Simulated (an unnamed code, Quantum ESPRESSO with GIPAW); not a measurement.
# A reference line for 89Y shifts with PBEsol

The shieldings are calculated: GIPAW with PBEsol, plane-wave PAW files from pslibrary 1.0.0 recipes, without spin-orbit coupling and without the macroscopic shape term, which differs by a few ppm between crystals (Quantum ESPRESSO with GIPAW, a patched development version). 

Measured isotropic shifts (zero at aqueous Y3+) beside calculated shieldings:

```csv
crystal,space group,site,geometry,measured δ (ppm),σ_iso (ppm),source
YF3,Pnma,YF9,atoms relaxed,-107,2698.2,"Dabachi et al., Dalton Trans. (2018) (2018)"
K3YF6,P2_1/c,YF6,atoms relaxed,86.9,2480.1,"Dabachi et al., Dalton Trans. (2018) (2018)"
YOF,R-3m,YF4O4,atoms and cell relaxed,125.6,2476.9,Recent progress in solid-state NMR of spin-½ low-γ nuclei applied to inorganic materials (2023) (2023)
Y(OH)3,P6_3/m,YO9,atoms relaxed,65,2489.2,PMC10388355 (2023)
```

**Question.** What straight line links the two, and how large is the scatter?

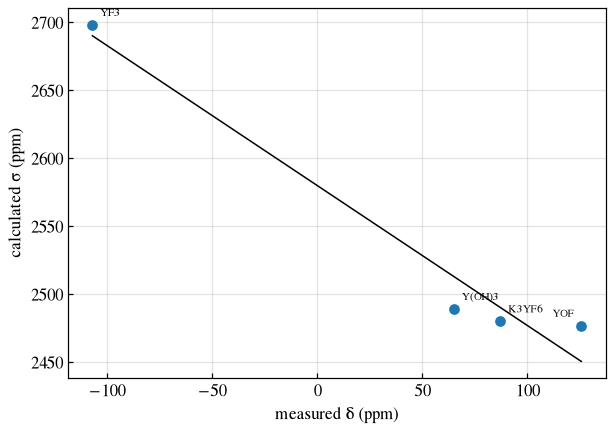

Calculated shielding against measured shift, with the fitted line.

Least squares over all points gives σ = 2580.0 − 1.030 δ. Shifts read back from the line scatter by 18 ppm r.m.s. over a range of 233 ppm. The misses (ppm): YF3 -7.7, K3YF6 +10.1, YOF -25.5, Y(OH)3 +23.1. The slope has a standard error of 0.1, so it can't be told from one, the value for an exact theory.

Measured cost of this study's runs, whether or not they are used above (PBEsol), on shared hosts:

| program | run | formula | atoms | k-mesh | cutoff | hardware | wall time |
| --- | --- | --- | --- | --- | --- | --- | --- |
| unnamed code | SCF and fields at the nuclei | YOF | 6 | 5×5×5 | 420 eV | 4 threads of Arm Neoverse N1 | 2 s |
| unnamed code | SCF and fields at the nuclei | K3YF6 | 20 | 4×3×2 | 420 eV | 8 threads of Arm Neoverse V2 | 2.7 s |
| unnamed code | SCF and fields at the nuclei | YF3 | 16 | 3×3×4 | 420 eV | 8 threads of Arm Neoverse V2 | 2.1 s |

Each time is that of one step. Some steps read the files of earlier runs, which need not all be listed here.

[Logs are printed without paths, hosts, clocks, repeated set-up lines and the standing remarks that a program may print on its own settings, such as how far it seeks lower states.]

[Hosts, paths, dates, database ids (printed as entryN), source tags and the programs' standing remarks are cut or masked in the printed files.]

[This study's Quantum ESPRESSO runs used a patched development version (8.0dev).]
